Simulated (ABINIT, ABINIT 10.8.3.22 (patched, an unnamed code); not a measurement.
# LaAlH6 (R-3m): G0W0 with ABINIT, start to end

Wanted: ground state, empty states, screening and self-energy for LaAlH6 (R-3m).

Calculated with ABINIT 10.8.3.22 (patched build); PBEsol and many-body steps on it, plane waves.

**1. Starting point**

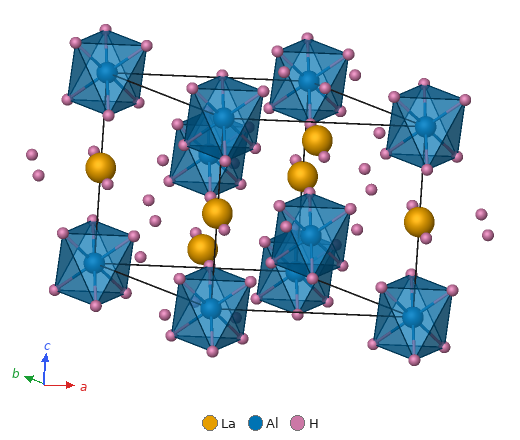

The starting structure, seen slightly off an axis (lanthanum orange, aluminium blue, hydrogen pink). This picture shows the conventional cell, with its axes. Some periodic images of atoms are drawn too.

Structure file:

```cif
data_structure
_symmetry_space_group_name_H-M 'R-3m:H'
_symmetry_Int_Tables_number 166
_cell_length_a 6.5160
_cell_length_b 6.5160
_cell_length_c 6.2914
_cell_angle_alpha 90.000
_cell_angle_beta 90.000
_cell_angle_gamma 120.000
_cell_volume 231.33
loop_
_atom_site_label
_atom_site_type_symbol
_atom_site_symmetry_multiplicity
_atom_site_Wyckoff_symbol
_atom_site_fract_x
_atom_site_fract_y
_atom_site_fract_z
_atom_site_occupancy
La1 La 3 b 0.00000 0.00000 0.50000 1
Al1 Al 3 a 0.00000 0.00000 0.00000 1
H1 H 18 h 0.43208 0.21604 0.50787 1
```

The cell and positions are those that the Materials Project relaxed with its own functionals (PBE, PBE+U or r2SCAN), kept fixed. Spin-orbit coupling is left out unless a step names it.

**2. Ground state**

This step: ABINIT 10.8.3.22 (patched build); DFT, PBEsol, plane waves, norm-conserving pseudopotentials.

The ground-state density comes first.

Input file run.abi:

```
acell 3*1.0 Angstrom
rprim 
  3.258000458606 1.881007441796 2.097130288200
  -3.258000458606 1.881007441796 2.097130288200
  -0.000000000000 -3.762014883593 2.097130288200
ntypat 3
znucl 57 13 1
natom 8
typat 1 2 3 3 3 3 3 3
xred 
  0.500000000000 0.500000000000 0.500000000000
  0.000000000000 0.000000000000 0.000000000000
  0.939950120000 0.291822870000 0.291822870000
  0.291822870000 0.939950120000 0.291822870000
  0.291822870000 0.291822870000 0.939950120000
  0.060049880000 0.708177130000 0.708177130000
  0.708177130000 0.060049880000 0.708177130000
  0.708177130000 0.708177130000 0.060049880000
pp_dirpath "pseudos"
pseudos "La.upf, Al.upf, H.upf"
ecut 50
ngkpt 6 6 6
nshiftk 1
shiftk 0 0 0
kptopt 1
chksymbreak 0
nband 18
occopt 1
tolvrs 1e-10
nstep 60
prtwf 0
optforces 0
optstress 0
indata_prefix "in"
outdata_prefix "out"
tmpdata_prefix "tmp"
```

The run is started by

```bash
$ abinit run.abi > log
```

Numbers of over 12 decimals in the logs are rounded to 6 here.

The program printed:

```text
.Version 10.8.3.22 of ABINIT. v10.8.2 released Aug 2026.

 Symmetries : space group R-3 m (#166); Bravais hR (rhombohedral)
================================================================================
 Values of the parameters that define the memory need of the present run
     intxc =       0    ionmov =       0      iscf =       7    lmnmax =       8
     lnmax =       8     mgfft =      54  mpssoang =       4    mqgrid =    3001
     natom =       8  nloc_mem =       1    nspden =       1   nspinor =       1
    nsppol =       1      nsym =      12    n1xccc =    2501    ntypat =       3
    occopt =       1   xclevel =       2
-    mband =          18        mffmem =           1         mkmem =          32
       mpw =        8823          nfft =      157464          nkpt =          32
================================================================================
  Rough estimation (10% accuracy) of disk space for files :
================================================================================

--------------------------------------------------------------------------------
------------- Echo of variables that govern the present computation ------------
--------------------------------------------------------------------------------
 -outvars: echo values of preprocessed input variables --------
            acell      1.8897261259E+00  1.8897261259E+00  1.8897261259E+00 Bohr

      chksymbreak           0
             ecut      5.00000000E+01 Hartree
-          fftalg         112

              ixc     -116133
              kpt      0.00000000E+00  0.00000000E+00  0.00000000E+00
                       1.66666667E-01  0.00000000E+00  0.00000000E+00
                       3.33333333E-01  0.00000000E+00  0.00000000E+00
                       5.00000000E-01  0.00000000E+00  0.00000000E+00
                       1.66666667E-01  1.66666667E-01  0.00000000E+00
                       3.33333333E-01  1.66666667E-01  0.00000000E+00
                       5.00000000E-01  1.66666667E-01  0.00000000E+00
                      -3.33333333E-01  1.66666667E-01  0.00000000E+00
                      -1.66666667E-01  1.66666667E-01  0.00000000E+00
   [... 21 further rows ...]
                      -3.33333333E-01  5.00000000E-01  3.33333333E-01
                       5.00000000E-01  5.00000000E-01  5.00000000E-01
         kptrlatt        6    0    0      0    6    0      0    0    6
          kptrlen      4.88349112E+01
P           mkmem          32
            natom           8
            nband          18
            ngfft          54      54      54
             nkpt          32
            nstep          60
             nsym          12
           ntypat           3
              occ      2.000000  2.000000  2.000000  2.000000  2.000000  2.000000
                       2.000000  2.000000  2.000000  2.000000  0.000000  0.000000
                       0.000000  0.000000  0.000000  0.000000  0.000000  0.000000
        optforces           0
        optstress           0
            prtwf           0
            rprim      3.2580004586E+00  1.8810074418E+00  2.0971302882E+00
[...]
spgroup         166

           tolvrs      1.00000000E-10

             xred      5.0000000000E-01  5.0000000000E-01  5.0000000000E-01
[...]
znucl       57.00000   13.00000    1.00000

================================================================================

 chkinp: Checking input parameters for consistency.

================================================================================
== DATASET  1 ==================================================================
-   mpi_nproc: 1, omp_nthreads: -1 (-1 if OMP is not activated)

--- !DatasetInfo
iteration_state: {dtset: 1, }
dimensions: {natom: 8, nkpt: 32, mband: 18, nsppol: 1, nspinor: 1, nspden: 1, mpw: 8823, }
cutoff_energies: {ecut:  50.0, pawecutdg:  -1.0, }
electrons: {nelect:   2.00000000E+01, charge:   0.00000000E+00, occopt:   1.00000000E+00, tsmear:   1.00000000E-02, }

 Real(R)+Recip(G) space primitive vectors, cartesian coordinates (Bohr,Bohr^-1):
 R(1)=  6.1567286  3.5545889  3.9630019  G(1)=  0.0812120  0.0468877  0.0841113
 R(2)= -6.1567286  3.5545889  3.9630019  G(2)= -0.0812120  0.0468877  0.0841113
 R(3)=  0.0000000 -7.1091778  3.9630019  G(3)=  0.0000000 -0.0937755  0.0841113
 Unit cell volume ucvol=  5.2037320E+02 bohr^3
 Angles (23,13,12)=  9.83015991E+01  9.83015991E+01  9.83015991E+01 degrees

 getcut: wavevector=  0.0000  0.0000  0.0000  ngfft=  54  54  54
         ecut(hartree)=     50.000   => boxcut(ratio)=   2.08436

--- Pseudopotential description ------------------------------------------------
- La Generated using ONCVPSP code by D. R. Hamann
- 57.00000  11.00000  180301                  znucl, zion, pspdat
12 -116133 3 -1 1812                          pspcod,pspxc,lmax,lloc,mmax
     nproj     2     2     2     2
  pspatm : epsatm=   29.08531999
         --- l  ekb(1:nproj) -->
[...]
pspatm: atomic psp has been read  and splines computed

- Al Generated using ONCVPSP code by D. R. Hamann
- 13.00000   3.00000  180301                  znucl, zion, pspdat
12 -116133 2 -1 1876                          pspcod,pspxc,lmax,lloc,mmax
     nproj     2     2     2     0
  pspatm : epsatm=    0.68509285
         --- l  ekb(1:nproj) -->
[...]
pspatm: atomic psp has been read  and splines computed

- H Generated using ONCVPSP code by D. R. Hamann
-  1.00000   1.00000  180301                  znucl, zion, pspdat
12 -116133 1 -1 1180                          pspcod,pspxc,lmax,lloc,mmax
     nproj     2     1     0     0
  pspatm : epsatm=    0.35585368
         --- l  ekb(1:nproj) -->
[...]
1   -0.494138
 pspatm: atomic psp has been read  and splines computed

   6.38110698E+02                                ecore*ucvol(ha*bohr**3)
--------------------------------------------------------------------------------

_setup2: Arith. and geom. avg. npw (full set) are    8787.931    8787.917

================================================================================

--- !BeginCycle
iteration_state: {dtset: 1, }
solver: {iscf: 7, nstep: 60, nline: 4, wfoptalg: 0, }
tolerances: {tolvrs: 1.00E-10, }

     iter   Etot(hartree)      deltaE(h)  residm     vres2
 ETOT  1  -40.902684258729    -4.090E+01 5.523E-02 3.025E+02
 ETOT  2  -40.981702416052    -7.902E-02 8.184E-02 1.380E+01
 ETOT  3  -40.984648690869    -2.946E-03 8.194E-02 2.443E+00
 ETOT  4  -40.985500098822    -8.514E-04 3.652E-02 6.504E-02
 ETOT  5  -40.985767089659    -2.670E-04 6.072E-02 4.521E-01
 ETOT  6  -40.985900285773    -1.332E-04 3.700E-02 1.819E-01
 ETOT  7  -40.985921255681    -2.097E-05 8.150E-02 3.377E-01
 ETOT  8  -40.985934068671    -1.281E-05 2.553E-02 3.540E-01
 ETOT  9  -40.985963977036    -2.991E-05 2.802E-02 2.925E-03
 ETOT 10  -40.985967131313    -3.154E-06 1.099E-02 1.684E-03
[...]
ETOT 22  -40.985968897148    -5.918E-11 6.178E-03 1.528E-08
 ETOT 23  -40.985968897167    -1.981E-11 3.744E-03 8.771E-09
 ETOT 24  -40.985968897178    -1.068E-11 5.020E-03 2.481E-09
 ETOT 25  -40.985968897182    -3.894E-12 5.581E-03 2.726E-10
 ETOT 26  -40.985968897184    -1.741E-12 4.026E-03 9.032E-11

 At SCF step   26       vres2   =  9.03E-11 < tolvrs=  1.00E-10 =>converged.

--- !ResultsGS
iteration_state: {dtset: 1, }
comment   : Summary of ground state results
lattice_vectors:
- [  6.1567286,   3.5545889,   3.9630019, ]
- [ -6.1567286,   3.5545889,   3.9630019, ]
- [ -0.0000000,  -7.1091778,   3.9630019, ]
lattice_lengths: [   8.13915,    8.13915,    8.13915, ]
lattice_angles: [ 98.302,  98.302,  98.302, ] # degrees, (23, 13, 12)
lattice_volume:   5.2037320E+02
convergence: {deltae: -1.741E-12, res2:  9.032E-11, residm:  4.026E-03, diffor:  0.000E+00, }
etotal    :  -4.09859689E+01
entropy   :   0.00000000E+00
fermie    :   1.37704374E-01
cartesian_stress_tensor: null
pressure_GPa: null
xred      :
- [  5.0000E-01,   5.0000E-01,   5.0000E-01, La]
- [  0.0000E+00,   0.0000E+00,   0.0000E+00, Al]
- [  9.3995E-01,   2.9182E-01,   2.9182E-01,  H]
- [  2.9182E-01,   9.3995E-01,   2.9182E-01,  H]
- [  2.9182E-01,   2.9182E-01,   9.3995E-01,  H]
- [  6.0050E-02,   7.0818E-01,   7.0818E-01,  H]
- [  7.0818E-01,   6.0050E-02,   7.0818E-01,  H]
- [  7.0818E-01,   7.0818E-01,   6.0050E-02,  H]
cartesian_forces: null
force_length_stats: {min: null, max: null, mean: null, }

 Integrated electronic density in atomic spheres:
 ------------------------------------------------
 Atom  Sphere_radius  Integrated_density
[...]
================================================================================

 ----iterations are completed or convergence reached----

 Mean square residual over all n,k,spin=   48.416E-06; max=  40.265E-04
 reduced coordinates (array xred) for    8 atoms
[...]
0.291822870000      0.939950120000      0.291822870000
       0.291822870000      0.291822870000      0.939950120000
       0.060049880000      0.708177130000      0.708177130000
       0.708177130000      0.060049880000      0.708177130000
       0.708177130000      0.708177130000      0.060049880000
 rms dE/dt=  0.0000E+00; max dE/dt=  0.0000E+00; dE/dt below (all hartree)
    1       0.000000000000      0.000000000000      0.000000000000
    2       0.000000000000      0.000000000000      0.000000000000
    3       0.000000000000      0.000000000000      0.000000000000
    4       0.000000000000      0.000000000000      0.000000000000
    5       0.000000000000      0.000000000000      0.000000000000
    6       0.000000000000      0.000000000000      0.000000000000
    7       0.000000000000      0.000000000000      0.000000000000
    8       0.000000000000      0.000000000000      0.000000000000

 cartesian coordinates (angstrom) at end:
    1      0.000000    -5e-13     3.145695
    2      0.000000     0.000000     0.000000
    3      2.111599     1.219132     3.195179
    4     -2.111599     1.219132     3.195179
    5     -0.000000    -2.438264     3.195179
    6     -2.111599    -1.219132     3.096212
    7      2.111599    -1.219132     3.096212
    8      0.000000     2.438264     3.096212
 length scales=  1.889726125908  1.889726125908  1.889726125908 bohr
              =  1.000000000000  1.000000000000  1.000000000000 angstroms
 prteigrs : about to open file out_EIG
 Fermi (or HOMO) energy (hartree) =   0.13770   Average Vxc (hartree)=  -0.35684
 Eigenvalues (hartree) for nkpt=  32  k points:
 kpt#   1, nband= 18, wtk=  0.00463, kpt=  0.0000  0.0000  0.0000 (reduced coord)
  -1.00644   -0.41264   -0.40327   -0.40327   -0.14945    0.05403    0.05403    0.07225
   0.07225    0.07624    0.22231    0.26524    0.26965    0.27233    0.27507    0.27632
   0.27633    0.28283
 prteigrs : prtvol=0 or 1, do not print more k-points.

--- !EnergyTerms
iteration_state     : {dtset: 1, }
comment             : Components of total free energy in Hartree
kinetic             :  1.28807234754540E+01
hartree             :  5.05020772129544E+00
xc                  : -1.15298583804948E+01
Ewald energy        : -3.15544656766403E+01
psp_core            :  1.22625588805450E+00
local_psp           : -2.05468534005345E+01
non_local_psp       :  3.48802147568182E+00
total_energy        : -4.09859688971838E+01
total_energy_eV     : -1.11528503032703E+03
band_energy         : -4.13339082942367E+00

== END DATASET(S) ==============================================================
================================================================================

 -outvars: echo values of variables after computation  --------
           etotal     -4.0985968897E+01
            nband          18
             nkpt          32
          spgroup         166
 [... the other variables as echoed above ...]

 Calculation completed.
```

Elapsed: 7.2 min, on 1 MPI rank of Arm Neoverse V1, shared host; peak memory 0.18 GiB.

Numbers from this step:

```
total energy               : -1115.2850 eV
gap                        : 2.302 eV
k of the valence top       : 0.5, 0, 0
k of the conduction bottom : 0, 0, 0
least direct gap           : 2.916 eV
```

The gap is indirect, with the least direct gap 0.61 eV higher.

**3. Empty states on the mesh, 2×2×2 mesh, 147 bands**

The sums over transitions need many empty states on a uniform mesh; this step solves for them.

run.abi: that of step 2 with these lines changed.

```diff
@@ -21,3 +21,3 @@
 ecut 50
-ngkpt 6 6 6
+ngkpt 2 2 2
 nshiftk 1
@@ -26,9 +26,10 @@
 chksymbreak 0
-nband 18
-occopt 1
-tolvrs 1e-10
+iscf -2
+irdden 1
+istwfk *1
+nband 147
+nbdbuf 12
+tolwfr 1e-09
 nstep 60
-prtwf 0
-optforces 0
-optstress 0
+prtvol 0
 indata_prefix "in"
```

The run is started by

```bash
$ abinit run.abi > log
```

The program printed:

```text
.Version 10.8.3.22 of ABINIT. v10.8.2 released Aug 2026.

 Symmetries : space group R-3 m (#166); Bravais hR (rhombohedral)
[... echo of the input left out ...]
== DATASET  1 ==================================================================
-   mpi_nproc: 1, omp_nthreads: -1 (-1 if OMP is not activated)

--- !DatasetInfo
iteration_state: {dtset: 1, }
dimensions: {natom: 8, nkpt: 4, mband: 147, nsppol: 1, nspinor: 1, nspden: 1, mpw: 8790, }
cutoff_energies: {ecut:  50.0, pawecutdg:  -1.0, }
electrons: {nelect:   2.00000000E+01, charge:   0.00000000E+00, occopt:   1.00000000E+00, tsmear:   1.00000000E-02, }

 Real(R)+Recip(G) space primitive vectors, cartesian coordinates (Bohr,Bohr^-1):
 R(1)=  6.1567286  3.5545889  3.9630019  G(1)=  0.0812120  0.0468877  0.0841113
 R(2)= -6.1567286  3.5545889  3.9630019  G(2)= -0.0812120  0.0468877  0.0841113
 R(3)=  0.0000000 -7.1091778  3.9630019  G(3)=  0.0000000 -0.0937755  0.0841113
 Unit cell volume ucvol=  5.2037320E+02 bohr^3
 Angles (23,13,12)=  9.83015991E+01  9.83015991E+01  9.83015991E+01 degrees

 getcut: wavevector=  0.0000  0.0000  0.0000  ngfft=  54  54  54
         ecut(hartree)=     50.000   => boxcut(ratio)=   2.08436

--- Pseudopotential description ------------------------------------------------
- La Generated using ONCVPSP code by D. R. Hamann
- 57.00000  11.00000  180301                  znucl, zion, pspdat
12 -116133 3 -1 1812                          pspcod,pspxc,lmax,lloc,mmax
     nproj     2     2     2     2
  pspatm : epsatm=   29.08531999
         --- l  ekb(1:nproj) -->
             0    6.695600    0.639047
             1    6.383649    1.151322
             2    3.612966    0.847811
[...]
pspatm: atomic psp has been read  and splines computed

- Al Generated using ONCVPSP code by D. R. Hamann
- 13.00000   3.00000  180301                  znucl, zion, pspdat
12 -116133 2 -1 1876                          pspcod,pspxc,lmax,lloc,mmax
     nproj     2     2     2     0
  pspatm : epsatm=    0.68509285
         --- l  ekb(1:nproj) -->
[...]
pspatm: atomic psp has been read  and splines computed

- H Generated using ONCVPSP code by D. R. Hamann
-  1.00000   1.00000  180301                  znucl, zion, pspdat
12 -116133 1 -1 1180                          pspcod,pspxc,lmax,lloc,mmax
     nproj     2     1     0     0
  pspatm : epsatm=    0.35585368
         --- l  ekb(1:nproj) -->
[...]
1   -0.494138
 pspatm: atomic psp has been read  and splines computed

--------------------------------------------------------------------------------

================================================================================
 prteigrs : about to open file out_EIG
 Non-SCF case, kpt    1 (  0.00000  0.00000  0.00000), residuals and eigenvalues=
  2.17E-10  3.67E-10  2.05E-10  8.68E-10  6.32E-10  2.17E-10  5.48E-10  4.27E-10
  6.23E-10  2.51E-10  1.14E-10  7.52E-10  1.55E-10  1.81E-10  6.48E-10  1.20E-10
  6.18E-10  3.24E-10  1.80E-10  2.51E-10  1.74E-10  1.26E-10  4.50E-10  1.04E-10
[...]
-1.0064E+00 -4.1264E-01 -4.0327E-01 -4.0327E-01 -1.4945E-01  5.4033E-02
  5.4033E-02  7.2249E-02  7.2249E-02  7.6236E-02  2.2231E-01  2.6522E-01
  2.6855E-01  2.7075E-01  2.7075E-01  2.7631E-01  2.7631E-01  2.8199E-01
[...]
2.6693E+00  2.6693E+00  2.6743E+00  2.6803E+00  2.6803E+00  2.6817E+00
  2.7196E+00  2.7196E+00  2.7536E+00  2.8129E+00  2.8129E+00  2.8270E+00
[...]
prteigrs : prtvol=0 or 1, do not print more k-points.

--- !ResultsGS
iteration_state: {dtset: 1, }
comment   : Summary of ground state results
lattice_vectors:
- [  6.1567286,   3.5545889,   3.9630019, ]
- [ -6.1567286,   3.5545889,   3.9630019, ]
- [ -0.0000000,  -7.1091778,   3.9630019, ]
lattice_lengths: [   8.13915,    8.13915,    8.13915, ]
lattice_angles: [ 98.302,  98.302,  98.302, ] # degrees, (23, 13, 12)
lattice_volume:   5.2037320E+02
convergence: {deltae:  0.000E+00, res2:  0.000E+00, residm:  9.990E-10, diffor:  0.000E+00, }
etotal    :  -4.09859689E+01
entropy   :   0.00000000E+00
fermie    :   1.37704374E-01
cartesian_stress_tensor: null
pressure_GPa: null
xred      :
- [  5.0000E-01,   5.0000E-01,   5.0000E-01, La]
- [  0.0000E+00,   0.0000E+00,   0.0000E+00, Al]
- [  9.3995E-01,   2.9182E-01,   2.9182E-01,  H]
- [  2.9182E-01,   9.3995E-01,   2.9182E-01,  H]
- [  2.9182E-01,   2.9182E-01,   9.3995E-01,  H]
- [  6.0050E-02,   7.0818E-01,   7.0818E-01,  H]
- [  7.0818E-01,   6.0050E-02,   7.0818E-01,  H]
- [  7.0818E-01,   7.0818E-01,   6.0050E-02,  H]
cartesian_forces: null
force_length_stats: {min: null, max: null, mean: null, }

 Integrated electronic density in atomic spheres:
 ------------------------------------------------
 Atom  Sphere_radius  Integrated_density
[...]
================================================================================

 ----iterations are completed or convergence reached----

 Mean square residual over all n,k,spin=   47.103E-11; max=  99.897E-11
 reduced coordinates (array xred) for    8 atoms
[...]
0.708177130000      0.708177130000      0.060049880000

 cartesian coordinates (angstrom) at end:
    1      0.000000    -5e-13     3.145695
    2      0.000000     0.000000     0.000000
    3      2.111599     1.219132     3.195179
[...]
7      2.111599    -1.219132     3.096212
    8      0.000000     2.438264     3.096212
 length scales=  1.889726125908  1.889726125908  1.889726125908 bohr
              =  1.000000000000  1.000000000000  1.000000000000 angstroms
 prteigrs : about to open file out_EIG
 Eigenvalues (hartree) for nkpt=   4  k points:
 kpt#   1, nband=147, wtk=  0.12500, kpt=  0.0000  0.0000  0.0000 (reduced coord)
[...]
2.60892    2.60920    2.60920    2.65735    2.66928    2.66928    2.67425    2.68030
   2.68030    2.68173    2.71964    2.71964    2.75364    2.81290    2.81290    2.82698
   2.86709    2.92048    2.92682
 prteigrs : prtvol=0 or 1, do not print more k-points.

== END DATASET(S) ==============================================================
================================================================================

 -outvars: echo values of variables after computation  --------
            nband         147
             nkpt           4
          spgroup         166
 [... the other variables as echoed above ...]

 Calculation completed.
```

Wall time 2.9 min (1 MPI rank); peak memory 0.16 GiB.

Numbers from this step:

* gap: 2.302 eV
* k of the valence top: 0.5, 0, 0
* k of the conduction bottom: 0, 0, 0
* least direct gap: 3.039 eV
* k points computed: 4
* lowest point of the top converged band, above the valence top: 68.1248 eV

On this mesh the gap is 2.302 eV.

(Continued in part 2 of 2.)

[Paths, hosts, dates, memory and timing lines, banners, echoed tables and standing remarks are left out of the program output.]

[Logs are printed without paths, hosts, clocks, repeated set-up lines and the standing remarks that a program may print on its own settings, such as how far it seeks lower states.]

[Runs of the session that timed out or met a known fault of the program may be left out.]

[Hosts, paths, dates, database ids (printed as entryN), source tags and the programs' standing remarks are cut or masked in the printed files.]

[G0W0 gaps are taken among the corrected bands and points alone; a level outside them can change the order at an edge.]

[Where the unnamed code stands beside ABINIT at settings called matched, ABINIT's density can come from a denser mesh and the files from another edition; pairs whose starting gaps differed by over 0.03 eV were left out, so agreement reads better than it is.]
